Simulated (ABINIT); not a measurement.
# BAs (F-43m): one start, several treatments of the self-energy, part 3 of 3

How much does the gap of BAs (F-43m) depend on the approximation to the self-energy?

ABINIT 10.8.3.22 (patched build); LDA and many-body steps on it, plane waves. Known limits of the many-body steps: not at the basis limit; exchange with frozen shells missing; no spin-orbit coupling; coarse k mesh.

So far. Step 10 (One-shot Hartree-Fock): Against G0W0 in ABINIT (4×4×4 mesh, 46 bands, screening to 152.4 eV, Godby-Needs plasmon pole), the gap moves by +5.676 eV. Step 12 (G0W0, contour deformation): Against G0W0 in ABINIT (4×4×4 mesh, 46 bands, screening to 152.4 eV, Godby-Needs plasmon pole), the gap moves by −0.016 eV.

## (14) G0W0, analytic continuation

This step: G0W0 on LDA, plane waves, norm-conserving pseudopotentials.

run.abi reads:

```
acell 3*1.0 Angstrom
rprim 
  -0.000000000000 2.388500000000 2.388500000000
  2.388500000000 -0.000000000000 2.388500000000
  2.388500000000 2.388500000000 -0.000000000000
ntypat 2
znucl 5 33
natom 2
typat 1 2
xred 
  0.000000000000 0.000000000000 0.000000000000
  0.250000000000 0.250000000000 0.250000000000
pp_dirpath "pseudos"
pseudos "B.upf, As.upf"
ecut 34
ngkpt 4 4 4
nshiftk 1
shiftk 0 0 0
kptopt 1
chksymbreak 0
istwfk *1
occopt 1
irdwfk 1
optdriver 4
nband 46
gwcalctyp 1
ecutsigx 34
symsigma 1
nkptgw 2
kptgw 
  0.0000000000 0.0000000000 0.0000000000
  0.5000000000 0.5000000000 0.0000000000
bdgw 
  7 12
  8 11
ecuteps 5.6
irdscr 1
nomegasi 12
omegasimax 25 eV
indata_prefix "in"
outdata_prefix "out"
tmpdata_prefix "tmp"
```

Started as:

```console
abinit run.abi > log
```

Numbers of over 12 decimals in the logs are rounded to 6 here.

The program printed:

```text
.Version 10.8.3.22 of ABINIT. v10.8.2 released Aug 2026.

 Symmetries : space group F-4 3 m (#216); Bravais cF (face-center cubic)
[... echo of the input left out ...]
== DATASET  1 ==================================================================
-   mpi_nproc: 1, omp_nthreads: -1 (-1 if OMP is not activated)

--- !DatasetInfo
iteration_state: {dtset: 1, }
dimensions: {natom: 2, nkpt: 8, mband: 46, nsppol: 1, nspinor: 1, nspden: 1, mpw: 1807, }
cutoff_energies: {ecut:  34.0, pawecutdg:  -1.0, }
[...]
Band     E0 <VxcDFT>   SigX SigC(E0)      Z dSigC/dE  Sig(E)    E-E0       E
[...]
11   0.773 -11.104  -6.492  -3.999   0.747  -0.336 -10.653   0.451   1.224
       11   0.000   0.000   0.000   0.039   0.032   0.057   0.049   0.049   0.049

== END DATASET(S) ==============================================================
================================================================================

 -outvars: echo values of variables after computation  --------
           etotal      0.0000000000E+00
            nband          46
             nkpt           8
          spgroup         216
 [... the other variables as echoed above ...]

 Calculation completed.
```

The job ended after 4.5 s (1 MPI rank of Arm Neoverse V2, shared host; peak memory 0.18 GiB).

Numbers from this step:

* G0W0 gap on the points computed: 2.067 eV
* starting gap on the mesh: 1.352 eV
* k of the valence top: 0, 0, 0
* k of the conduction bottom: 0.5, 0.5, 0
* least direct G0W0 gap on the computed points: 3.806 eV

Against G0W0 in ABINIT (4×4×4 mesh, 46 bands, screening to 152.4 eV, Godby-Needs plasmon pole), the gap moves by −0.220 eV.

## (15) Side by side

Times are wall times on 1 MPI rank of Arm Neoverse V2, shared host, good to a factor of about two. A run's time includes the screening step that it read.

```csv
run,mesh,bands,screening cutoff (eV),DFT gap (eV),gap on the mesh (eV),direct (eV),ε∞ used,time
"G0W0, Godby-Needs plasmon pole",4×4×4,46,152.4,1.352,2.287,4.106,14.11,15 s
"G0W0, Hybertsen-Louie plasmon pole",4×4×4,46,152.4,1.352,2.312,4.230,14.11,16 s
"G0W0, von der Linden-Horsch plasmon pole",4×4×4,46,152.4,1.352,2.290,4.212,14.11,14 s
"G0W0, Engel-Farid plasmon pole",4×4×4,46,152.4,1.352,2.285,4.165,14.11,14 s
one-shot SEX,4×4×4,46,152.4,1.352,1.185,3.925,14.11,13 s
one-shot COHSEX,4×4×4,46,152.4,1.352,2.855,4.684,14.11,13 s
one-shot Hartree-Fock,4×4×4,-,-,1.352,7.963,9.719,-,1.9 s
"G0W0, contour deformation",4×4×4,46,152.4,1.352,2.271,4.095,14.22,19 s
"G0W0, analytic continuation",4×4×4,46,152.4,1.352,2.067,3.806,14.11,27 s
```

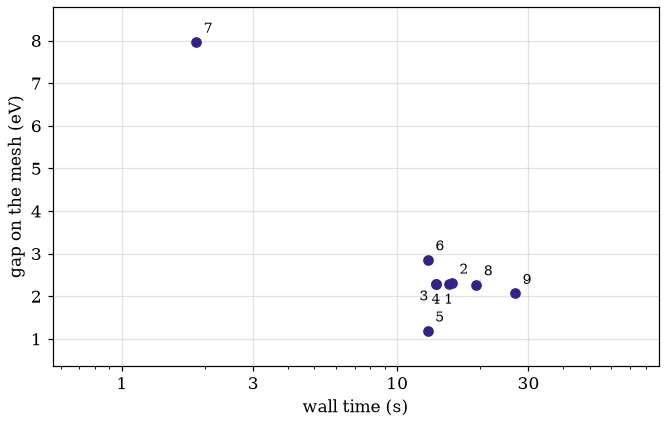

Result against wall time. Points are numbered: 1 G0W0, Godby-Needs plasmon ; 2 G0W0, Hybertsen-Louie plas; 3 G0W0, von der Linden-Horsc; 4 G0W0, Engel-Farid plasmon ; 5 one-shot SEX; 6 one-shot COHSEX; 7 one-shot Hartree-Fock; 8 G0W0, contour deformation; 9 G0W0, analytic continuatio.

## (16) Outcome

| Quantity | Value |
| --- | --- |
| G0W0, Godby-Needs plasmon pole | 2.287 eV |
| G0W0, Hybertsen-Louie plasmon pole | 2.312 eV |
| G0W0, von der Linden-Horsch plasmon pole | 2.290 eV |
| G0W0, Engel-Farid plasmon pole | 2.285 eV |
| one-shot SEX | 1.185 eV |
| one-shot COHSEX | 2.855 eV |
| one-shot Hartree-Fock | 7.963 eV |
| G0W0, contour deformation | 2.271 eV |
| G0W0, analytic continuation | 2.067 eV |
| known limits | not at the basis limit; exchange with frozen shells missing; no spin-orbit coupling; coarse k mesh |

**Reading.** G0W0, Hybertsen-Louie plasmon pole: +0.025 eV against G0W0, Godby-Needs plasmon pole. G0W0, von der Linden-Horsch plasmon pole: +0.003 eV against G0W0, Godby-Needs plasmon pole. G0W0, Engel-Farid plasmon pole: −0.002 eV against G0W0, Godby-Needs plasmon pole. One-shot SEX: −1.102 eV against G0W0, Godby-Needs plasmon pole. One-shot COHSEX: +0.568 eV against G0W0, Godby-Needs plasmon pole. One-shot Hartree-Fock: +5.676 eV against G0W0, Godby-Needs plasmon pole. G0W0, contour deformation: −0.016 eV against G0W0, Godby-Needs plasmon pole. G0W0, analytic continuation: −0.220 eV against G0W0, Godby-Needs plasmon pole. Bare exchange alone opens the gap to 7.96 eV; against G0W0, correlation takes back 5.68 eV. Static COHSEX lies above G0W0: it lacks the factor Z and overstates the Coulomb hole of the filled states. Against experiment, by G0W0, Godby-Needs plasmon pole: the gap of 2.29 eV lies +0.47 eV from the measured 1.82 eV (indirect, 300 K, 2019); the direct gap of 4.11 eV lies −0.01 eV from the measured 4.12 eV (direct, 300 K, 2019); the gap of 2.29 eV lies +0.27 eV from the measured 2.02 eV (indirect, 300 K, 2019). An exciton line or allowed optical edge lies below the quasiparticle gap by the binding energy; a forbidden edge can push the onset above it. These are gaps on the mesh, at modest bands and cutoff. The calculation has static nuclei and no excitons; a measured gap holds zero-point and thermal motion, which mostly lowers it. Bands and cutoff are finite, so the gap is not at the basis limit. The miss can reach some tenths of an eV and take either sign; the mesh is an error of its own. In the G0W0 runs levels were corrected at 2 k points alone, so a gap called «on the mesh» is the least over those, and an edge elsewhere would be missed. The 4×4×4 mesh is coarse for this cell, which bears on the long-range parts of exchange and screening. The norm-conserving file of at least one element keeps a d shell over frozen s and p shells of the same row. Exchange with those shells is missing from the self-energy, an error of 0.3 to 0.9 eV in cases checked, whose sign depends on which edge lies on those atoms. The many-body steps are scalar-relativistic: spin-orbit coupling is not in them.

[Paths, hosts, dates, memory and timing lines, banners, echoed tables and standing remarks are left out of the program output.]

[Logs are printed without paths, hosts, clocks, repeated set-up lines and the standing remarks that a program may print on its own settings, such as how far it seeks lower states.]

[Runs of the session that timed out or met a known fault of the program may be left out.]

[Hosts, paths, dates, database ids (printed as entryN), source tags and the programs' standing remarks are cut or masked in the printed files.]

[G0W0 gaps are taken among the corrected bands and points alone; a level outside them can change the order at an edge.]

[Where the unnamed code stands beside ABINIT at settings called matched, ABINIT's density can come from a denser mesh and the files from another edition; pairs whose starting gaps differed by over 0.03 eV were left out, so agreement reads better than it is.]
